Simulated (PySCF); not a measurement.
# Property calculation of AlNH2F

- system: AlNH2F, multiplicity 2
- method: PBE0/3-21G, UKS (PySCF 2.14.0)

The geometry comes from this level: PBE0-D4/def2-TZVP.

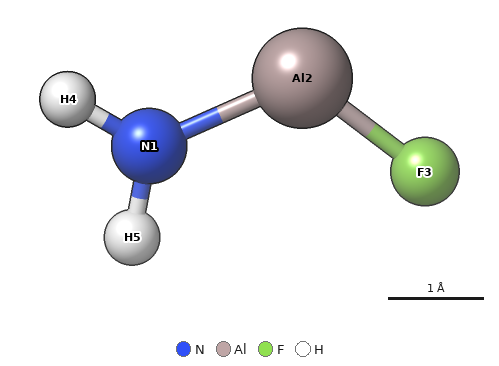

Fig. 1: The structure (ball-and-stick view, seen at an oblique angle; atoms are numbered from 1 in the order of the input). Sticks mark near contacts. Bond lengths as drawn: Al–F 1.66 Å, Al–N 1.77 Å and H–N 1.01 Å.

Input (run.py)
```python
from pyscf import gto, dft

mol = gto.M(
    atom='''
N   -0.384700   0.499000  -0.263800
Al   0.632000  -0.282800   0.949500
F    1.228700  -1.786800   0.590000
H   -0.804300   1.408300  -0.162700
H   -0.621700   0.088600  -1.154400
''',
    basis='3-21g',
    max_memory=1860,
    spin=1,
    verbose=4,
    charge=0,
)

mf = dft.UKS(mol, xc='pbe0')
mf.grids.level = 4
mf.conv_tol = 1e-10
mf.kernel()
if not mf.converged:
    mf = mf.newton().run(mf.mo_coeff, mf.mo_occ)

etot = mf.e_tot
print('E(%s) = %.9f' % ('PBE0', etot))
mf.analyze()
quad = mf.quad_moment()
```

Run on 1 thread of Arm Neoverse V1, 24 GiB of memory available, shared host.

Command:
```bash
OMP_NUM_THREADS=1 python run.py
```

The program's output
```
PySCF version 2.14.0

[INPUT] num. atoms = 5
[INPUT] num. electrons = 31
[INPUT] charge = 0
[INPUT] spin (= nelec alpha-beta = 2S) = 1
[INPUT] symmetry False subgroup None
[INPUT] Mole.unit = angstrom
[INPUT] Symbol           X                Y                Z      unit          X                Y                Z       unit  Magmom
[INPUT]  1 N     -0.384700000000   0.499000000000  -0.263800000000 AA   -0.726977640120   0.942973336158  -0.498509751660 Bohr   0.0
[INPUT]  2 Al     0.632000000000  -0.282800000000   0.949500000000 AA    1.194306910725  -0.534414548027   1.794294955275 Bohr   0.0
[INPUT]  3 F      1.228700000000  -1.786800000000   0.590000000000 AA    2.321906489253  -3.376562639373   1.114938413493 Bohr   0.0
[INPUT]  4 H     -0.804300000000   1.408300000000  -0.162700000000 AA   -1.519906721988   2.661301301225  -0.307458440467 Bohr   0.0
[INPUT]  5 H     -0.621700000000   0.088600000000  -1.154400000000 AA   -1.174842731642   0.167429734636  -2.181499838198 Bohr   0.0

nuclear repulsion = 91.9863945733033
number of shells = 21
number of NR pGTOs = 63
number of NR cGTOs = 35
basis = 3-21g
ecp = {}

******** <class 'pyscf.dft.uks.UKS'> ********
method = UKS
initial guess = minao
damping factor = 0
level_shift factor = 0
DIIS = <class 'pyscf.scf.diis.CDIIS'>
diis_start_cycle = 1
diis_space = 8
diis_damp = 0
SCF conv_tol = 1e-10
SCF conv_tol_grad = None
SCF max_cycles = 50
direct_scf = True
direct_scf_tol = 1e-13
number electrons alpha = 16  beta = 15
XC library pyscf.dft.libxc version 7.0.0
    S. Lehtola, C. Steigemann, M. J.T. Oliveira, and M. A.L. Marques.,  SoftwareX 7, 1–5 (2018)
XC functionals = pbe0
radial grids:
    Treutler-Ahlrichs [JCP 102, 346 (1995); DOI:10.1063/1.469408] (M4) radial grids

becke partition: Becke, JCP 88, 2547 (1988); DOI:10.1063/1.454033
pruning grids: <function nwchem_prune>
grids dens level: 4
symmetrized grids: False
atomic radii adjust function: <function treutler_atomic_radii_adjust>
small_rho_cutoff = 0
Set gradient conv threshold to 1e-05
tot grids = 116824
init E= -395.641420830979
  alpha nocc = 16  HOMO = -0.183166042961714  LUMO = -0.0378520222892096
  beta  nocc = 15  HOMO = -0.327481293403148  LUMO = -0.183166042961717

WARN: HOMO -0.183166042961714 >= LUMO -0.183166042961717

cycle= 1 E= -395.72092868372  delta_E= -0.0795  |g|= 0.51  |ddm|= 1.46
  alpha nocc = 16  HOMO = -0.159143005228571  LUMO = 0.0511028709993306
  beta  nocc = 15  HOMO = -0.15598293148871  LUMO = -0.082910430081383
  HOMO = -0.155982931489  LUMO = -0.0829104300814  gap/eV = 1.98840
cycle= 2 E= -395.541536013832  delta_E= 0.179  |g|= 0.876  |ddm|= 0.966
  alpha nocc = 16  HOMO = -0.208877843848733  LUMO = 0.0229580871988664
  beta  nocc = 15  HOMO = -0.248631948479084  LUMO = -0.0943105325501534
  HOMO = -0.208877843849  LUMO = -0.0943105325502  gap/eV = 3.11754
cycle= 3 E= -395.821438082634  delta_E= -0.28  |g|= 0.0735  |ddm|= 0.606
  alpha nocc = 16  HOMO = -0.212546229755349  LUMO = 0.0207827893312533
  beta  nocc = 15  HOMO = -0.270401870080216  LUMO = -0.0927774546520759
  HOMO = -0.212546229755  LUMO = -0.0927774546521  gap/eV = 3.25907
cycle= 4 E= -395.822782490883  delta_E= -0.00134  |g|= 0.0477  |ddm|= 0.0873
  alpha nocc = 16  HOMO = -0.213604195847812  LUMO = 0.0225175915158986
  beta  nocc = 15  HOMO = -0.259730210581106  LUMO = -0.0901060451556348
  HOMO = -0.213604195848  LUMO = -0.0901060451556  gap/eV = 3.36056
cycle= 5 E= -395.823789600671  delta_E= -0.00101  |g|= 0.00247  |ddm|= 0.0397
  alpha nocc = 16  HOMO = -0.212959432479641  LUMO = 0.0231201661942451
  beta  nocc = 15  HOMO = -0.259822239548217  LUMO = -0.0887076433493812
  HOMO = -0.21295943248  LUMO = -0.0887076433494  gap/eV = 3.38106
cycle= 6 E= -395.823798257623  delta_E= -8.66e-06  |g|= 0.000677  |ddm|= 0.00628
  alpha nocc = 16  HOMO = -0.213170947711427  LUMO = 0.0230363498608686
  beta  nocc = 15  HOMO = -0.259880513306074  LUMO = -0.0887948906621436
  HOMO = -0.213170947711  LUMO = -0.0887948906621  gap/eV = 3.38444
cycle= 7 E= -395.823798982215  delta_E= -7.25e-07  |g|= 0.000275  |ddm|= 0.00204
  alpha nocc = 16  HOMO = -0.213155147645849  LUMO = 0.0230736679085792
  beta  nocc = 15  HOMO = -0.259967308491054  LUMO = -0.0887604652288529
  HOMO = -0.213155147646  LUMO = -0.0887604652289  gap/eV = 3.38495
cycle= 8 E= -395.823799070501  delta_E= -8.83e-08  |g|= 7.66e-05  |ddm|= 0.000609
  alpha nocc = 16  HOMO = -0.213155603898927  LUMO = 0.0230789483294762
  beta  nocc = 15  HOMO = -0.259970270872512  LUMO = -0.0887612857719544
  HOMO = -0.213155603899  LUMO = -0.088761285772  gap/eV = 3.38494
cycle= 9 E= -395.823799076596  delta_E= -6.09e-09  |g|= 1.47e-05  |ddm|= 0.000145
  alpha nocc = 16  HOMO = -0.213155368289891  LUMO = 0.0230792717066448
  beta  nocc = 15  HOMO = -0.25998110139126  LUMO = -0.0887603786586921
  HOMO = -0.21315536829  LUMO = -0.0887603786587  gap/eV = 3.38496
cycle= 10 E= -395.823799076937  delta_E= -3.41e-10  |g|= 3.09e-06  |ddm|= 3.78e-05
  alpha nocc = 16  HOMO = -0.213155562347019  LUMO = 0.0230793976062258
  beta  nocc = 15  HOMO = -0.259981190952953  LUMO = -0.0887604251640561
  HOMO = -0.213155562347  LUMO = -0.0887604251641  gap/eV = 3.38496
cycle= 11 E= -395.823799076946  delta_E= -9.09e-12  |g|= 9.62e-07  |ddm|= 6.33e-06
  alpha nocc = 16  HOMO = -0.21315563291969  LUMO = 0.0230793532531131
  beta  nocc = 15  HOMO = -0.259981641160424  LUMO = -0.0887604894394376
  HOMO = -0.21315563292  LUMO = -0.0887604894394  gap/eV = 3.38496
```

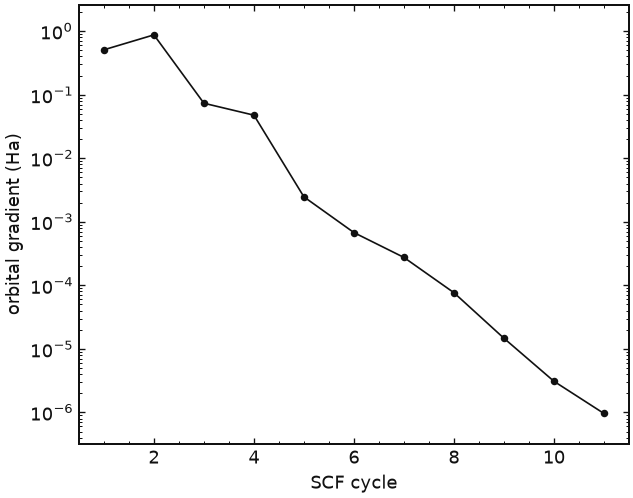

Fig. 2: Convergence of the self-consistent field: orbital gradient against the SCF cycle. The residual falls almost steadily, with no more than small rises.

```
Extra cycle  E= -395.823799076948  delta_E= -1.65e-12  |g|= 1.54e-06  |ddm|= 2.07e-06
converged SCF energy = -395.823799076948  <S^2> = 0.75231978  2S+1 = 2.0023184
E(PBE0) = -395.823799077
**** SCF Summaries ****
Total Energy =                        -395.823799076947523
Nuclear Repulsion Energy =              91.986394573303286
One-electron Energy =                 -733.426634326374938
Two-electron Energy =                  245.616440676124114
Two-electron Coulomb Energy =          282.157117972124354
DFT Exchange-Correlation Energy =      -36.540677296000240
HOMO-LUMO gap [eV] =                     3.384964268254433
**** MO energy ****
                             alpha | beta                alpha | beta
MO #1   energy= -55.7645793686214  | -55.7616826046553  occ= 1 | 1
MO #2   energy= -24.5780512934089  | -24.5757917826753  occ= 1 | 1
MO #3   energy= -14.2881695582441  | -14.2862052911817  occ= 1 | 1
MO #4   energy= -4.16506938284576  | -4.15986910318945  occ= 1 | 1
MO #5   energy= -2.6908622146262   | -2.68726455324098  occ= 1 | 1
MO #6   energy= -2.69074769027109  | -2.68522992241239  occ= 1 | 1
MO #7   energy= -2.68770462706836  | -2.68274709710814  occ= 1 | 1
MO #8   energy= -1.13542664445034  | -1.12949796657041  occ= 1 | 1
MO #9   energy= -0.847990057763596 | -0.844716038257298 occ= 1 | 1
MO #10  energy= -0.493119359360911 | -0.490419830953068 occ= 1 | 1
MO #11  energy= -0.458977304488652 | -0.445998062705323 occ= 1 | 1
MO #12  energy= -0.406723580067276 | -0.393699714633833 occ= 1 | 1
MO #13  energy= -0.369924875253947 | -0.367493369172478 occ= 1 | 1
MO #14  energy= -0.368477278436422 | -0.360213306602375 occ= 1 | 1
MO #15  energy= -0.260368542389606 | -0.259981641160424 occ= 1 | 1
MO #16  energy= -0.21315563291969  | -0.0887604894394376 occ= 1 | 0
MO #17  energy= -0.00355535795247297 | 0.0230793532531131 occ= 0 | 0
MO #18  energy= 0.0671772106673436 | 0.0804090871800769 occ= 0 | 0
MO #19  energy= 0.0709271784321288 | 0.0891617447213529 occ= 0 | 0
MO #20  energy= 0.174198492249357  | 0.186799483842161  occ= 0 | 0
MO #21  energy= 0.199852728813137  | 0.207742253471392  occ= 0 | 0
MO #22  energy= 0.223635899609313  | 0.251515786956555  occ= 0 | 0
MO #23  energy= 0.237341484409781  | 0.255843761092936  occ= 0 | 0
MO #24  energy= 0.361234385943444  | 0.37247417668118   occ= 0 | 0
MO #25  energy= 0.379304675369747  | 0.404052281319073  occ= 0 | 0
MO #26  energy= 1.00246428947406   | 1.00680664773333   occ= 0 | 0
MO #27  energy= 1.02680269133478   | 1.02863827808484   occ= 0 | 0
MO #28  energy= 1.12635700705493   | 1.12678446788049   occ= 0 | 0
MO #29  energy= 1.2921958766799    | 1.29843986112058   occ= 0 | 0
MO #30  energy= 1.30749861260158   | 1.31292985655733   occ= 0 | 0
MO #31  energy= 1.91822744279038   | 1.91996708467041   occ= 0 | 0
MO #32  energy= 1.93264646339067   | 1.93804877747035   occ= 0 | 0
MO #33  energy= 2.10079112227888   | 2.10887659439316   occ= 0 | 0
MO #34  energy= 2.25040363667802   | 2.25501600003976   occ= 0 | 0
MO #35  energy= 3.33335758961753   | 3.33957722494929   occ= 0 | 0

To work with the spin densities directly, `use mulliken_meta_spin()` only printing them here.

 ** Mulliken spin pop alpha/beta on meta-lowdin orthogonal AOs **
 ** Mulliken Spin Density (per AO)  **
spin_pop of  0 N 1s        0.00000
spin_pop of  0 N 2s        0.02541
spin_pop of  0 N 3s        0.00074
spin_pop of  0 N 2px      -0.00302
spin_pop of  0 N 2py       0.00156
spin_pop of  0 N 2pz       0.02085
spin_pop of  0 N 3px      -0.00008
spin_pop of  0 N 3py       0.00001
spin_pop of  0 N 3pz       0.00042
spin_pop of  1 Al 1s        0.00001
spin_pop of  1 Al 2s        0.00015
spin_pop of  1 Al 3s        0.48798
spin_pop of  1 Al 4s        0.01137
spin_pop of  1 Al 2px      -0.00002
spin_pop of  1 Al 2py      -0.00002
spin_pop of  1 Al 2pz       0.00001
spin_pop of  1 Al 3px       0.04158
spin_pop of  1 Al 3py       0.05718
spin_pop of  1 Al 3pz       0.27422
spin_pop of  1 Al 4px       0.00019
spin_pop of  1 Al 4py       0.00022
spin_pop of  1 Al 4pz       0.00135
spin_pop of  2 F 1s       -0.00000
spin_pop of  2 F 2s        0.00276
spin_pop of  2 F 3s        0.00006
spin_pop of  2 F 2px      -0.00540
spin_pop of  2 F 2py       0.02917
spin_pop of  2 F 2pz       0.03480
spin_pop of  2 F 3px      -0.00000
spin_pop of  2 F 3py       0.00017
spin_pop of  2 F 3pz       0.00025
spin_pop of  3 H 1s       -0.00072
spin_pop of  3 H 2s        0.00002
spin_pop of  4 H 1s        0.01848
spin_pop of  4 H 2s        0.00030
 ** Mulliken Spin Density (per atom)  **
spin density of  0 N =      0.04590
spin density of  1 Al =      0.87421
spin density of  2 F =      0.06181
spin density of  3 H =     -0.00070
spin density of  4 H =      0.01878
 ** Mulliken pop alpha/beta on meta-lowdin orthogonal AOs **
 ** Mulliken pop       alpha | beta **
pop of  0 N 1s        0.99981 | 0.99981
pop of  0 N 2s        0.67532 | 0.64991
pop of  0 N 3s        0.00191 | 0.00117
pop of  0 N 2px       0.79527 | 0.79829
pop of  0 N 2py       0.66480 | 0.66324
pop of  0 N 2pz       0.69431 | 0.67345
pop of  0 N 3px       0.00475 | 0.00483
pop of  0 N 3py       0.00152 | 0.00151
pop of  0 N 3pz       0.00245 | 0.00203
pop of  1 Al 1s        1.00000 | 0.99999
pop of  1 Al 2s        0.99981 | 0.99966
pop of  1 Al 3s        0.76703 | 0.27906
pop of  1 Al 4s        0.01703 | 0.00567
pop of  1 Al 2px       0.99975 | 0.99978
pop of  1 Al 2py       0.99975 | 0.99977
pop of  1 Al 2pz       0.99975 | 0.99975
pop of  1 Al 3px       0.22818 | 0.18660
pop of  1 Al 3py       0.19998 | 0.14280
pop of  1 Al 3pz       0.40795 | 0.13373
pop of  1 Al 4px       0.00259 | 0.00240
pop of  1 Al 4py       0.00911 | 0.00889
pop of  1 Al 4pz       0.00245 | 0.00110
pop of  2 F 1s        0.99991 | 0.99991
pop of  2 F 2s        0.91711 | 0.91435
pop of  2 F 3s        0.00123 | 0.00117
pop of  2 F 2px       0.93140 | 0.93679
pop of  2 F 2py       0.92764 | 0.89847
pop of  2 F 2pz       0.95369 | 0.91889
pop of  2 F 3px       0.00018 | 0.00018
pop of  2 F 3py       0.00061 | 0.00044
pop of  2 F 3pz       0.00036 | 0.00011
pop of  3 H 1s        0.38565 | 0.38637
pop of  3 H 2s        0.00534 | 0.00532
pop of  4 H 1s        0.39786 | 0.37938
pop of  4 H 2s        0.00549 | 0.00519
In total            16.00000 | 15.00000
 ** Mulliken atomic charges   ( Nelec_alpha | Nelec_beta ) **
charge of  0N =     -0.63438  (     3.84014      3.79424 )
charge of  1Al =      0.60742  (     6.63340      5.75919 )
charge of  2F =     -0.40243  (     4.73212      4.67031 )
charge of  3H =      0.21732  (     0.39099      0.39169 )
charge of  4H =      0.21207  (     0.40335      0.38457 )
Dipole moment(X, Y, Z, Debye): -1.26683,  1.97685, -0.48351
Traceless quadrupole moment (Debye*A):
```

Results in brief

```csv
quantity,value
outcome,converged
total energy,−395.823799 hartree
basis functions,35
⟨S²⟩,0.752
dipole moment,2.40 D
wall time,6 s
peak memory,0.24 GiB
```

Also noted for this run: the logged alpha LUMO, the gap or both are in doubt.
